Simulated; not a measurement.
**Run report: SiO2 (charge +0.25), single-point calculation**

- system: SiO2 (P3₁21, 9 atoms in the cell, total charge +0.25)
- method: DFT PBE, scalar-relativistic, plane waves, PAW, no spin polarisation

The structure derives from a Materials Project entry. Figures and captions count atoms from 1; the log counts them from 0 in places.

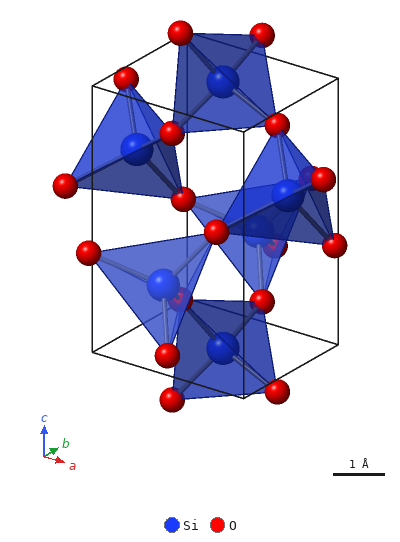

*The structure (polyhedral view of the cell of the calculation, seen slightly off an axis; polyhedra are completed across the faces of the cell).*

Input
```yaml
crystal:
  lattice:
    - [4.9149661767, 0.0, 0.0]
    - [-2.4574830884, 4.2564855678, 0.0]
    - [0.0, 0.0, 5.43130114]
  atoms:
    - { symbol: Si, position: [0.53108859, 0.53108859, 0.0] }
    - { symbol: Si, position: [0.0, 0.46891141, 0.66666667] }
    - { symbol: Si, position: [0.46891141, 0.0, 0.33333333] }
    - { symbol: O, position: [0.26922311, 0.41339429, 0.78489098] }
    - { symbol: O, position: [0.58660571, 0.85582882, 0.11822431] }
    - { symbol: O, position: [0.14417118, 0.73077689, 0.45155765] }
    - { symbol: O, position: [0.41339429, 0.26922311, 0.21510902] }
    - { symbol: O, position: [0.73077689, 0.14417118, 0.54844235] }
    - { symbol: O, position: [0.85582882, 0.58660571, 0.88177569] }
total_charge: 0.25
basis:
  ecutwfc: 420
  fft_grid_basis: typed
kpoints:
  mp_grid: { grid: [6, 6, 6] }
hamiltonian:
  xc: pbe
scf:
  occupations: { method: gaussian, width: 0.05 }
output:
  forces: true
  stress: true
  eigenvalues: true
  bader: true
  write_density: true
  volumetric_format: npy
```

Machine: 2 threads of Intel Xeon (Granite Rapids), 32 GiB of memory available, shared host.

Run as:
```bash
dft run input.yaml --threads 2 --pin off --max-ram 4096MiB --backend cpu --events-out ev --progress --plain --runs-dir out
```

Log
```
Engine: dft, x86_64-unknown-linux-gnu
Pseudopotentials: kind: paw
Pseudopotential: Si, paw, valence charge 4, recommended cutoff 420 eV (normal), Si.paw
Pseudopotential: O, paw, valence charge 6, recommended cutoff 420 eV (normal), O.paw
Functional definition: PBE
  parameter kappa = 0.804
  parameter beta = 0.06672455060314922
  exchange = pbe_x(kappa = kappa, mu = beta*pi^2/3)
  correlation = pbe_c(beta = beta)
Crystal: 9 atoms, lattice volume = 113.625 Å³
Basis set: ecut = 420 eV, 2209 PW (Γ), exchange–correlation on 72×72×80 points (8 copies of the dense FFT grid, shifted against one another)
Bands: 33, of which v1, the nominal top of the filled ones, is band 24 counted from 1 (23 counted from 0)
Symmetry: 6 space group operations
Space group: P3121 (ITA 152), of the structure as read, at distance tolerance 4.8e-5 Å
k-points: 34 of 216 (time reversal used)
Non-local potential: Si, projectors of the file, l = 0: 2, l = 1: 2, l = 2: 2
Non-local potential: O, projectors of the file, l = 0: 2, l = 1: 2, l = 2: 1
PAW form: soft (Blöchl's): semilocal exchange-correlation on the pseudo side does not see the compensation charge
PAW one-centre angular grid: Si, 110 points (default); XC on 64 Gauss nodes
PAW one-centre angular grid: O, 110 points (default); XC on 64 Gauss nodes
Initial density: superposition of atomic densities (neutral atoms scaled as one to the charged cell's electrons: chi_scale 0, normalization atom), corrected by the library's trained network
Initial wavefunctions: pseudopotential atomic-orbital guess
Functional: x = pbe(κ = 0.804, μ = 0.2195149727645171), c = pbe(β = 0.06672455060314922)
SCF iter   1: F=—  HF=-5322.775486 eV  |F-HF|=—  |Δ(HF+E_count)|=         —  Δρ=8.23e-3  dr2=5.04e-2  ethr=1.77e-3  ⟨swp⟩=6.9  Hψ=6135  notcnv=0  defer=32
preconditioner: auto → LDOS  [metal: Δε(μ)=0.014 eV  Ē_g=17.018 eV  σ=0.050 eV  W_gap=0.16  n_scr=22 (ndim 8)  ℏωp=24.1 eV  f_vac=0.113  D(μ)=7.21/eV (n_scr^D=70)  β→1.0]
SCF iter   2: F=—  HF=-5322.761789 eV  |F-HF|=—  |Δ(HF+E_count)|=   1.37e-2  Δρ=3.15e-3  dr2=3.93e-3  ethr=1.06e-4  ⟨swp⟩=2.1  Hψ=2348  notcnv=0  defer=94
SCF iter   3: F=—  HF=-5322.762683 eV  |F-HF|=—  |Δ(HF+E_count)|=   8.94e-4  Δρ=5.99e-4  dr2=2.97e-4  ethr=8.22e-6  ⟨swp⟩=2.0  Hψ=1978  notcnv=0  defer=94
SCF iter   4: F=—  HF=-5322.762706 eV  |F-HF|=—  |Δ(HF+E_count)|=   2.28e-5  Δρ=1.27e-4  dr2=1.13e-5  ethr=6.21e-7  ⟨swp⟩=2.0  Hψ=1588  notcnv=0  defer=94
SCF iter   5: F=—  HF=-5322.762689 eV  |F-HF|=—  |Δ(HF+E_count)|=   1.70e-5  Δρ=2.05e-5  dr2=1.69e-7  ethr=2.36e-8  ⟨swp⟩=2.2  Hψ=1705  notcnv=0  defer=94
SCF iter   6: F=-5322.762689 eV  HF=-5322.762689 eV  |F-HF|=2.95e-9  |Δ(HF+E_count)|=   6.28e-8  Δρ=2.69e-6  dr2=3.51e-9  ethr=2.09e-10  ⟨swp⟩=11.1  Hψ=5395  notcnv=0
SCF 1 converged in 6 iterations: F = -5322.762689 eV  dr2 = 3.51e-9
  greatest PAW one-centre occupation: 0.863 electrons in one spin orbital (limit 2), on the O atom at site 6 (counted from 0), in its partial waves of l = 0
```

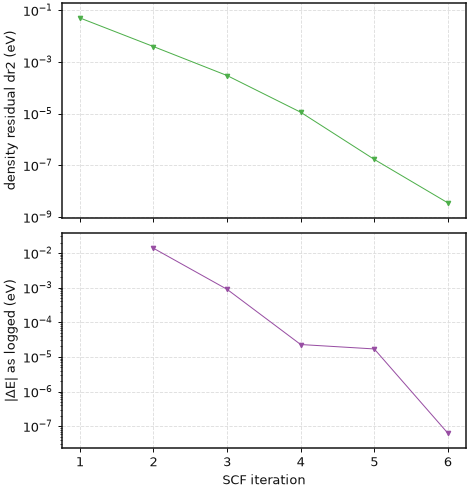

*Convergence of the self-consistent field: density residual dr2 and size of the energy change against the SCF iteration.*

The residual falls at every step.

```
SCF converged after 6 iterations
Free energy (F): -5322.762689 eV
Harris-Foulkes:  -5322.762689 eV  (|F-HF|=2.95e-9)
Internal energy: -5322.753738 eV  (E = F + TS)
E sigma→0 (E₀):  -5322.758214 eV
Entropy (-TS):   -0.008950 eV (-0.994 meV/atom)
Fermi energy:    2.367543 eV
--- Per-component energies (eV) ---
  E_band       = -210.445793
  E_kinetic    = 1205.050281
  E_local      = -2947.648498  (includes V_loc(G=0)·N_el)
  E_nonlocal   = 360.612849
  E_hartree    = 1054.742921
  E_xc         = -610.627986
  E_vxc        = -708.447911  (∫ρ·V_xc dr)
  E_paw        = -2493.517353  (= ΣΔE_a)
  E_vpaw       = -229.515396  (= ΣTr[D̂ρ^β])
  E_aug_tail   = 0.015585  (compensation charges beyond the density's cutoff)
  E_ewald      = -1891.381536
  E_smearing   = -0.008950  (= −TS)
  E_closure    = -0.000000  (closes the sum)
  E_deformation_potential = 2.968588  (in the stress; not in F)
  Σ components = -5322.762689   (vs F -5322.762689, Δ=0.00e0)
--- Forces (eV/Å), atoms counted from 1 ---
  atom   1  Si    -0.01582377    -0.02740758     0.00000000
  atom   2  Si    -0.01582377     0.02740758    -0.00000000
  atom   3  Si     0.03164755     0.00000000     0.00000000
  atom   4  O      0.12297556    -0.22366344    -0.12701793
  atom   5  O      0.13221044     0.21833168    -0.12701793
  atom   6  O     -0.25518600     0.00533176    -0.12701793
  atom   7  O     -0.25518600    -0.00533176     0.12701793
  atom   8  O      0.13221044    -0.21833168     0.12701793
  atom   9  O      0.12297556     0.22366344     0.12701793
  max |Σ_I F_I| component: 8.33e-17 eV/Å
--- Stress (GPa, compression-positive) ---
        6.692076       0.000000       0.000000
        0.000000       6.692076      -0.000000
        0.000000      -0.000000       6.251826
  P = ⅓ Tr σ = 6.5453 GPa (65.453 kbar)
--- Band table (eV; the first three rows and the last of 34) ---
  k-point 0: bands = ["-16.9600", "-15.4572", "-15.4572", "-14.8102", "-14.7827", "-14.7827", "-5.7587", "-5.7587", "-2.9584", "-2.9175", "-2.7489", "-2.7489", "-0.4756", "-0.4756", "-0.2293", "-0.0013", "0.9552", "0.9552", "0.9798", "1.4237", "1.4237", "1.7261", "2.1092", "2.1092", "8.4645", "11.7994", "11.7994", "12.2552", "12.2552", "13.4617", "14.1251", "14.7046", "15.0996"]
  k-point 1: bands = ["-16.9063", "-15.8208", "-15.1382", "-14.8097", "-14.7928", "-14.7718", "-6.3242", "-5.0852", "-3.0717", "-2.9535", "-2.9399", "-2.5015", "-0.5592", "-0.3212", "-0.1947", "0.0931", "0.8308", "0.8995", "0.9524", "1.1330", "1.4363", "1.7953", "2.1179", "2.2662", "8.7389", "11.6323", "11.8730", "11.9600", "12.5061", "13.4810", "13.7412", "14.8301", "14.8523"]
  k-point 2: bands = ["-16.7493", "-16.1816", "-14.9163", "-14.8082", "-14.8004", "-14.7633", "-6.7027", "-4.3958", "-3.3386", "-3.0789", "-3.0400", "-2.2783", "-0.4858", "-0.2146", "-0.1275", "0.2886", "0.5581", "0.7360", "0.8161", "0.9250", "1.2977", "1.9763", "2.2561", "2.3155", "9.4585", "11.3041", "11.6936", "11.7518", "12.8856", "12.9276", "13.8078", "14.4220", "14.4274"]
  k-point 33: bands = ["-16.3804", "-15.7547", "-15.7547", "-14.9018", "-14.8421", "-14.8421", "-5.2142", "-5.2142", "-4.0659", "-2.6515", "-2.6515", "-2.5104", "-0.8127", "-0.3493", "-0.3493", "0.4919", "0.4919", "0.5171", "1.4532", "1.4904", "1.4904", "1.6597", "1.8422", "1.8422", "11.3718", "12.2663", "12.2663", "12.5616", "12.5616", "12.7390", "13.4638", "13.4638", "14.2070"]
--- Bader charges: 9 sites ---
  site symbol  charge [e]  shift [e]
     0     Si      3.3086     0.0093
     1     Si      3.3086     0.0093
     2     Si      3.3086     0.0093
     3      O     -1.6126     0.0047
     4      O     -1.6126     0.0047
     5      O     -1.6127     0.0047
     6      O     -1.6126     0.0047
     7      O     -1.6127     0.0047
     8      O     -1.6126     0.0047
  estimated error of the sums over rays = 5.3e-4 e
```

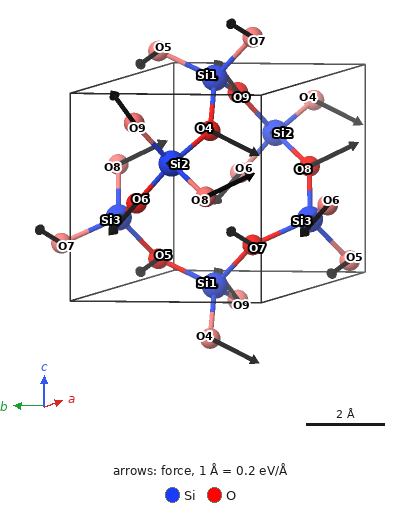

*Forces on the atoms as black arrows (ball-and-stick view of the cell of the calculation, seen at an oblique angle; neighbours outside the cell are drawn fainter; atoms are numbered from 1 in the order of the input).*

The largest act on all 6 O atoms (0.29 eV/Å). The geometry is not a stationary point of this energy.

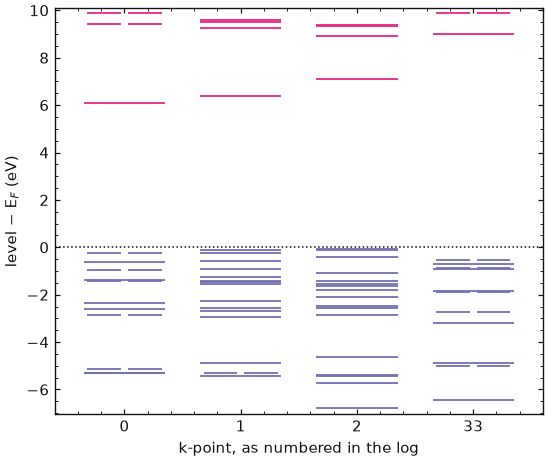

*Kohn–Sham levels near the Fermi level (dotted) at the few k-points that the log prints; levels within 0.02 eV of each other stand side by side.*

The system is metallic on the full mesh.

Summary

| quantity | value |
| --- | --- |
| outcome | converged |
| space group (tolerance 0.01 Å) | P3₁21 (152) |
| electrons treated | 47.750 |
| free energy | −5322.7627 eV |
| Fermi energy | 2.368 eV |
| gap on the k-point mesh | none (metallic) |
| pressure | 6.55 GPa |
| largest force (length of the vector) | 0.285 eV/Å |
| wall time | 42 s (CPU time 83 s) |
| peak memory | 0.41 GiB |
